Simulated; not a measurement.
**CN (doublet): one geometry, many settings at distance N1–C2 = 1.273 Å**

Aim: run CN (doublet) at one geometry under a spread of methods and options, and see what each costs and gives.

Method: the settings change from run to run; program: unnamed code, Gaussian basis.

27 further runs of the same task are left out: 7 for a known fault of the program, 17 that didn't finish, 3 set aside as unsound or not needed.

## Step 1: The geometry

The geometry derives from a PBE0/def2-TZVP stationary point (not a proven minimum). One bond is set to the value named and the two fragments are kept rigid.

2 atoms, charge 0, spin multiplicity 2.

Atoms are counted from 1 here; the program's logs count them from 0.

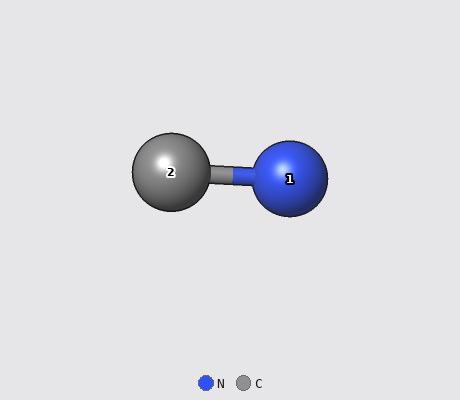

The structure; nitrogen blue, carbon grey; atoms are numbered from 1 in the order of the file.

## Step 2: MP2 on UHF/STO-3G

File in.yaml:

```yaml
crystal:
  periodic: [false, false, false]
  atoms:
    - {symbol: N, position_ang: [0.000000, 0.000000, 0.000000]}
    - {symbol: C, position_ang: [0.000000, 0.000000, 1.273000]}
basis:
  gaussian: {orbitals: STO-3G}
magnetization: {spin_polarized: true, initial_magnetization: 1}
hamiltonian: {pseudopotentials: {relativity: scalar}}
correlation: {method: mp2, electrons: outside_noble_gas}
```

Launch:

```
$ dft run in.yaml --threads 1 --pin off --events-out ev --progress --plain --max-ram 2393MiB
```

What it wrote:

```text
Functional definition: HF
  name "HF"
  cite "Fock, Z. Phys. 61, 126 (1930) doi:10.1007/BF01340294"
  parent pbe
  exchange = exact_x
  correlation = 0
131 factors; integrals over basis functions are off by at most 1.9e-5 eV
mean field evaluation 1: about -2474.5380 eV, gradient 1.8e1 eV
mean field evaluation 2: about -2474.5428 eV, gradient 1.8e1 eV
mean field evaluation 4: about -2476.3622 eV, gradient 1.6e0 eV
mean field evaluation 8: about -2476.4001 eV, gradient 5.2e-1 eV
mean field evaluation 16: about -2476.4108 eV, gradient 3.6e-4 eV
mean field evaluation 32: about -2476.5337 eV, gradient 3.6e-1 eV
mean field evaluation 64: about -2476.5767 eV, gradient 9.0e-4 eV
mean field -2477.81368650 eV, -91.0579734563 hartree, gradient 8.5e-7 eV, S^2 1.726128; 9 other end points of the search recorded, 0 dependent functions left out
2 core orbitals not correlated: weight in the atoms' cores, before any rotation towards them, 1.000 or more for the frozen orbitals, at most 0.000 for the correlated occupied ones
reference -2477.81368650 eV, -91.0579734563 hartree; 5, 4 occupied and 3, 4 virtual orbitals, 131 factors
second order -1.85122155 eV of doubles, -0.00000000 eV of singles
Total energy: -2479.66490805 eV, -91.1260045935 hartree
Relativity: scalar
```

Run time: 0.15 s. Hardware: 1 thread of Arm Neoverse V1, shared host.

From the report: ⟨S²⟩ of the determinant 1.726 (pure doublet: 0.75). The determinant is far from a pure spin state, so its energy mixes those of several spin states (harmless only where they are near-degenerate, as at dissociation).

## Step 3: CCSD on UHF/6-31G

File in.yaml:

```yaml
crystal:
  periodic: [false, false, false]
  atoms:
    - {symbol: N, position_ang: [0.000000, 0.000000, 0.000000]}
    - {symbol: C, position_ang: [0.000000, 0.000000, 1.273000]}
basis:
  gaussian: {orbitals: 6-31G}
magnetization: {spin_polarized: true, initial_magnetization: 1}
correlation: {method: ccsd, electrons: valence}
scf: {lower_state_search: off}
output: {forces: true}
```

The command is unchanged.

What it wrote:

```text
Functional definition: HF
  name "HF"
  cite "Fock, Z. Phys. 61, 126 (1930) doi:10.1007/BF01340294"
  parent pbe
  exchange = exact_x
  correlation = 0
these checks for a lower state are left out or cut short: starts, cluster_reference, orbital_swaps, neighbouring_geometries, increment
259 factors; integrals over basis functions are off by at most 2.0e-4 eV
mean field evaluation 1: about -2504.7646 eV, gradient 1.8e1 eV
mean field evaluation 2: about -2504.7711 eV, gradient 1.8e1 eV
mean field evaluation 4: about -2506.4554 eV, gradient 1.8e0 eV
mean field evaluation 8: about -2506.4875 eV, gradient 6.4e-1 eV
mean field evaluation 16: about -2507.6958 eV, gradient 1.7e-4 eV
mean field -2507.69582737 eV, -92.1561218787 hartree, gradient 6.7e-6 eV, S^2 1.658095; 0 other end points of the search recorded, 0 dependent functions left out
2 core orbitals not correlated: weight in the atoms' cores, before any rotation towards them, 1.000 or more for the frozen orbitals, at most 0.000 for the correlated occupied ones
reference -2507.69582737 eV, -92.1561218787 hartree; 5, 4 occupied and 11, 12 virtual orbitals, 259 factors
second order -3.52898400 eV of doubles, -0.00000000 eV of singles
cycle   1  -3.69911350 eV  change   -1.7e-1 eV  update   1.2e-1
cycle   2  -4.25261580 eV  change   -5.5e-1 eV  update   7.7e-2
cycle   3  -4.97663698 eV  change   -7.2e-1 eV  update   6.1e-2
cycle   4  -5.13975855 eV  change   -1.6e-1 eV  update   2.6e-2
cycle   5  -5.20235962 eV  change   -6.3e-2 eV  update   1.2e-2
cycle   6  -5.23358722 eV  change   -3.1e-2 eV  update   7.1e-3
cycle   7  -5.23721440 eV  change   -3.6e-3 eV  update   2.7e-3
cycle   8  -5.24416670 eV  change   -7.0e-3 eV  update   8.5e-4
cycle   9  -5.24335527 eV  change    8.1e-4 eV  update   3.6e-4
cycle  10  -5.24345610 eV  change   -1.0e-4 eV  update   2.1e-4
cycle  11  -5.24364771 eV  change   -1.9e-4 eV  update   1.4e-4
cycle  12  -5.24357592 eV  change    7.2e-5 eV  update   7.4e-5
cycle  13  -5.24350322 eV  change    7.3e-5 eV  update   2.8e-5
cycle  14  -5.24343097 eV  change    7.2e-5 eV  update   1.0e-5
cycle  15  -5.24342554 eV  change    5.4e-6 eV  update   3.7e-6
cycle  16  -5.24343083 eV  change   -5.3e-6 eV  update   1.8e-6
cycle  17  -5.24343815 eV  change   -7.3e-6 eV  update   9.4e-7
cycle  18  -5.24344352 eV  change   -5.4e-6 eV  update   4.8e-7
the calculation of the forces begins
Total energy: -2512.93927090 eV, -92.3488148740 hartree
Atom 0 at     0.000000     0.000000     0.000000 Å, force    -0.000000    -0.000000     5.433674 eV/Å
Atom 1 at     0.000000     0.000000     1.273000 Å, force     0.000000     0.000000    -5.433674 eV/Å
Dipole moment:    -0.000000    -0.000000     0.310834 e Å
Checks for a lower state left out: starts, cluster_reference, orbital_swaps, neighbouring_geometries, increment
```

Wall time 0.36 s (1 thread of Arm Neoverse V1, shared host).

From the report: ⟨S²⟩ of the determinant 1.658 (pure doublet: 0.75); correlation -5.2434 eV; T1 0.123; largest double amplitude 0.16. The determinant is far from a pure spin state, so its energy mixes those of several spin states (harmless only where they are near-degenerate, as at dissociation).

## Step 4: BCCD/def2-mTZVP

File in.yaml:

```yaml
crystal:
  periodic: [false, false, false]
  atoms:
    - {symbol: N, position_ang: [0.000000, 0.000000, 0.000000]}
    - {symbol: C, position_ang: [0.000000, 0.000000, 1.273000]}
basis:
  gaussian: {orbitals: def2-mTZVP}
magnetization: {spin_polarized: true, initial_magnetization: 1}
hamiltonian: {xc: {name: PBE}}
correlation: {method: bccd, electrons: all, diis_vectors: 1}
output: {forces: true}
```

Same command.

What it wrote:

```text
Functional definition: PBE
  name "PBE"
  cite "Perdew, Burke & Ernzerhof, Phys. Rev. Lett. 77, 3865 (1996) doi:10.1103/PhysRevLett.77.3865"
  parent pbe
  parameter kappa = 0.804
  parameter beta = 0.06672455060314922
  exchange = pbe_x(kappa = kappa, mu = beta*pi^2/3)
  correlation = pbe_c(beta = beta)
328 factors; integrals over basis functions are off by at most 1.3e-3 eV
mean field evaluation 1: about -2516.0511 eV, gradient 3.3e1 eV
mean field evaluation 2: about -2516.0512 eV, gradient 3.3e1 eV
mean field evaluation 4: about -2517.6750 eV, gradient 2.3e1 eV
mean field evaluation 8: about -2520.4309 eV, gradient 2.4e-1 eV
mean field evaluation 16: about -2520.4312 eV, gradient 2.5e-4 eV
mean field evaluation 32: about -2520.0186 eV, gradient 1.9e0 eV
mean field evaluation 64: about -2510.5006 eV, gradient 1.5e1 eV
mean field -2520.43118067 eV, -92.6241374801 hartree, gradient 1.5e-6 eV, S^2 0.756007; 7 other end points of the search recorded, 0 dependent functions left out
reference -2507.80087029 eV, -92.1599821345 hartree; 7, 6 occupied and 31, 32 virtual orbitals, 328 factors
second order -10.47600618 eV of doubles, -0.54336639 eV of singles
cycle   1  -8.91579634 eV  change     2.1e0 eV  update   1.8e-1
cycle   2  -9.68892213 eV  change   -7.7e-1 eV  update   1.1e-1
cycle   3  -9.86106268 eV  change   -1.7e-1 eV  update   3.5e-2
cycle   4  -9.81823481 eV  change    4.3e-2 eV  update   1.4e-2
cycle   5  -9.86929627 eV  change   -5.1e-2 eV  update   8.9e-3
cycle   6  -9.86486855 eV  change    4.4e-3 eV  update   5.8e-3
cycle   7  -9.88758836 eV  change   -2.3e-2 eV  update   3.8e-3
cycle   8  -9.88086168 eV  change    6.7e-3 eV  update   2.6e-3
cycle   9  -9.88489079 eV  change   -4.0e-3 eV  update   2.2e-3
cycle  10  -9.88529866 eV  change   -4.1e-4 eV  update   1.8e-3
cycle  11  -9.88611196 eV  change   -8.1e-4 eV  update   1.5e-3
cycle  12  -9.88668159 eV  change   -5.7e-4 eV  update   1.3e-3
cycle  13  -9.88677129 eV  change   -9.0e-5 eV  update   1.1e-3
cycle  14  -9.88735024 eV  change   -5.8e-4 eV  update   9.5e-4
cycle  15  -9.88730342 eV  change    4.7e-5 eV  update   7.8e-4
cycle  16  -9.88769589 eV  change   -3.9e-4 eV  update   7.2e-4
cycle  17  -9.88766266 eV  change    3.3e-5 eV  update   5.8e-4
cycle  18  -9.88795272 eV  change   -2.9e-4 eV  update   5.3e-4
cycle  19  -9.88788187 eV  change    7.1e-5 eV  update   4.3e-4
cycle  20  -9.88808159 eV  change   -2.0e-4 eV  update   4.0e-4
cycle  21  -9.88804852 eV  change    3.3e-5 eV  update   3.2e-4
cycle  22  -9.88820278 eV  change   -1.5e-4 eV  update   2.9e-4
cycle  23  -9.88815100 eV  change    5.2e-5 eV  update   2.4e-4
cycle  24  -9.88825543 eV  change   -1.0e-4 eV  update   2.2e-4
cycle  25  -9.88823260 eV  change    2.3e-5 eV  update   1.8e-4
cycle  26  -9.88831835 eV  change   -8.6e-5 eV  update   1.7e-4
cycle  27  -9.88828382 eV  change    3.5e-5 eV  update   1.4e-4
cycle  28  -9.88834021 eV  change   -5.6e-5 eV  update   1.3e-4
cycle  29  -9.88832656 eV  change    1.4e-5 eV  update   1.1e-4
cycle  30  -9.88837500 eV  change   -4.8e-5 eV  update   9.6e-5
cycle  31  -9.88835356 eV  change    2.1e-5 eV  update   7.9e-5
cycle  32  -9.88838398 eV  change   -3.0e-5 eV  update   7.3e-5
cycle  33  -9.88837554 eV  change    8.4e-6 eV  update   6.0e-5
cycle  34  -9.88840422 eV  change   -2.9e-5 eV  update   5.5e-5
cycle  35  -9.88839014 eV  change    1.4e-5 eV  update   4.5e-5
cycle  36  -9.88840718 eV  change   -1.7e-5 eV  update   4.2e-5
cycle  37  -9.88840185 eV  change    5.3e-6 eV  update   3.4e-5
cycle  38  -9.88841906 eV  change   -1.7e-5 eV  update   3.1e-5
cycle  39  -9.88841051 eV  change    8.5e-6 eV  update   2.6e-5
cycle  40  -9.88841966 eV  change   -9.1e-6 eV  update   2.4e-5
cycle  41  -9.88841728 eV  change    2.4e-6 eV  update   2.0e-5
cycle  42  -9.88842680 eV  change   -9.5e-6 eV  update   1.8e-5
cycle  43  -9.88842199 eV  change    4.8e-6 eV  update   1.5e-5
cycle  44  -9.88842674 eV  change   -4.7e-6 eV  update   1.3e-5
cycle  45  -9.88842528 eV  change    1.5e-6 eV  update   1.1e-5
cycle  46  -9.88843095 eV  change   -5.7e-6 eV  update   1.0e-5
cycle  47  -9.88842808 eV  change    2.9e-6 eV  update   8.3e-6
cycle  48  -9.88843063 eV  change   -2.5e-6 eV  update   7.6e-6
cycle  49  -9.88842957 eV  change    1.1e-6 eV  update   6.3e-6
cycle  50  -9.88843331 eV  change   -3.7e-6 eV  update   5.7e-6
cycle  51  -9.88843120 eV  change    2.1e-6 eV  update   4.6e-6
cycle  52  -9.88843283 eV  change   -1.6e-6 eV  update   4.2e-6
cycle  53  -9.88843229 eV  change    5.4e-7 eV  update   3.5e-6
cycle  54  -9.88843446 eV  change   -2.2e-6 eV  update   3.1e-6
cycle  55  -9.88843338 eV  change    1.1e-6 eV  update   2.6e-6
cycle  56  -9.88843407 eV  change   -6.9e-7 eV  update   2.3e-6
cycle  57  -9.88843350 eV  change    5.7e-7 eV  update   1.9e-6
cycle  58  -9.88843490 eV  change   -1.4e-6 eV  update   1.7e-6
cycle  59  -9.88843441 eV  change    4.9e-7 eV  update   1.4e-6
cycle  60  -9.88843483 eV  change   -4.1e-7 eV  update   1.3e-6
cycle  61  -9.88843459 eV  change    2.3e-7 eV  update   1.0e-6
cycle  62  -9.88843545 eV  change   -8.6e-7 eV  update   9.3e-7
cycle  63  -9.88843494 eV  change    5.1e-7 eV  update   7.6e-7
cycle  64  -9.88843502 eV  change   -8.2e-8 eV  update   6.8e-7
cycle  65  -9.88843505 eV  change   -2.5e-8 eV  update   5.7e-7
cycle  66  -9.88843545 eV  change   -4.0e-7 eV  update   4.9e-7
cycle  67  -9.88843515 eV  change    3.0e-7 eV  update   4.0e-7
WARN: the results are in doubt because among natural orbitals full CI differs from the method by -0.213 eV
the calculation of the forces begins
mean field evaluation 96: about -2520.4312 eV, gradient 1.5e-6 eV
Total energy: -2517.68930543 eV, -92.5233754236 hartree
Atom 0 at     0.000000     0.000000     0.000000 Å, force    -0.000000    -0.000000     7.845261 eV/Å
Atom 1 at     0.000000     0.000000     1.273000 Å, force    -0.000000     0.000000    -7.845262 eV/Å
Dipole moment:    -0.000000     0.000000     0.278508 e Å
In doubt: among natural orbitals full CI differs from the method by -0.213 eV
```

Run time: 8.5 s. Hardware: 1 thread of Arm Neoverse V1, shared host.

From the report: ⟨S²⟩ of the determinant 0.756 (pure doublet: 0.75); correlation -9.8884 eV; largest double amplitude 0.10. The program marks this result as in doubt; its last lines say why.

## Step 5: CCSD on UHF/cc-pVTZ

File in.yaml:

```yaml
crystal:
  periodic: [false, false, false]
  atoms:
    - {symbol: N, position_ang: [0.000000, 0.000000, 0.000000]}
    - {symbol: C, position_ang: [0.000000, 0.000000, 1.273000]}
basis:
  gaussian: {orbitals: cc-pVTZ}
magnetization: {spin_polarized: true, initial_magnetization: 1}
correlation: {method: ccsd, electrons: outside_noble_gas}
scf: {omitted_lower_state_checks: [cluster_reference]}
output: {forces: true}
```

The command is unchanged.

What it wrote:

```text
Functional definition: HF
  name "HF"
  cite "Fock, Z. Phys. 61, 126 (1930) doi:10.1007/BF01340294"
  parent pbe
  exchange = exact_x
  correlation = 0
these checks for a lower state are left out or cut short: cluster_reference
360 factors; integrals over basis functions are off by at most 1.3e-3 eV
mean field evaluation 1: about -2506.8695 eV, gradient 1.7e1 eV
mean field evaluation 2: about -2506.8724 eV, gradient 1.7e1 eV
mean field evaluation 4: about -2508.3675 eV, gradient 2.3e0 eV
mean field evaluation 8: about -2508.4496 eV, gradient 6.7e-1 eV
mean field evaluation 16: about -2509.3625 eV, gradient 2.6e-6 eV
mean field evaluation 32: about -2508.4414 eV, gradient 2.2e-2 eV
mean field evaluation 64: about -2509.2414 eV, gradient 2.8e-1 eV
mean field evaluation 96: about -2495.5121 eV, gradient 3.3e1 eV
mean field evaluation 128: about -2508.5632 eV, gradient 8.2e0 eV
mean field evaluation 160: about -2509.2272 eV, gradient 4.8e-6 eV
mean field -2509.36253329 eV, -92.2173721914 hartree, gradient 1.8e-6 eV, S^2 1.586167; 13 other end points of the search recorded, 0 dependent functions left out
2 core orbitals not correlated: weight in the atoms' cores, before any rotation towards them, 1.000 or more for the frozen orbitals, at most 0.000 for the correlated occupied ones
reference -2509.36253329 eV, -92.2173721914 hartree; 5, 4 occupied and 53, 54 virtual orbitals, 360 factors
second order -6.81039715 eV of doubles, -0.00000000 eV of singles
cycle   1  -7.01245374 eV  change   -2.0e-1 eV  update   1.3e-1
cycle   2  -7.57694030 eV  change   -5.6e-1 eV  update   7.2e-2
cycle   3  -8.22943711 eV  change   -6.5e-1 eV  update   6.4e-2
cycle   4  -8.41264677 eV  change   -1.8e-1 eV  update   2.8e-2
cycle   5  -8.45436368 eV  change   -4.2e-2 eV  update   1.1e-2
cycle   6  -8.48301539 eV  change   -2.9e-2 eV  update   6.8e-3
cycle   7  -8.48214993 eV  change    8.7e-4 eV  update   3.6e-3
cycle   8  -8.48807946 eV  change   -5.9e-3 eV  update   1.4e-3
cycle   9  -8.48860824 eV  change   -5.3e-4 eV  update   7.8e-4
cycle  10  -8.48785729 eV  change    7.5e-4 eV  update   4.4e-4
cycle  11  -8.48830372 eV  change   -4.5e-4 eV  update   2.3e-4
cycle  12  -8.48818364 eV  change    1.2e-4 eV  update   1.0e-4
cycle  13  -8.48804663 eV  change    1.4e-4 eV  update   3.5e-5
cycle  14  -8.48797575 eV  change    7.1e-5 eV  update   1.2e-5
cycle  15  -8.48796394 eV  change    1.2e-5 eV  update   3.3e-6
cycle  16  -8.48796714 eV  change   -3.2e-6 eV  update   1.2e-6
WARN: the results are in doubt because among natural orbitals full CI differs from the method by -0.087 eV
the calculation of the forces begins
Total energy: -2517.85050043 eV, -92.5292992303 hartree
Atom 0 at     0.000000     0.000000     0.000000 Å, force    -0.000000     0.000000     8.251177 eV/Å
Atom 1 at     0.000000     0.000000     1.273000 Å, force    -0.000000    -0.000000    -8.251177 eV/Å
Dipole moment:     0.000000    -0.000000     0.288298 e Å
In doubt: among natural orbitals full CI differs from the method by -0.087 eV
Checks for a lower state left out: cluster_reference
```

Run time: 7 s. Hardware: 1 thread of Arm Neoverse V1, shared host.

From the report: ⟨S²⟩ of the determinant 1.586 (pure doublet: 0.75); correlation -8.4880 eV; T1 0.121; largest double amplitude 0.12. The determinant is far from a pure spin state, so its energy mixes those of several spin states (harmless only where they are near-degenerate, as at dissociation). Mind the lines of doubt at the end of the log.

(Continued in part 2 of 2.)
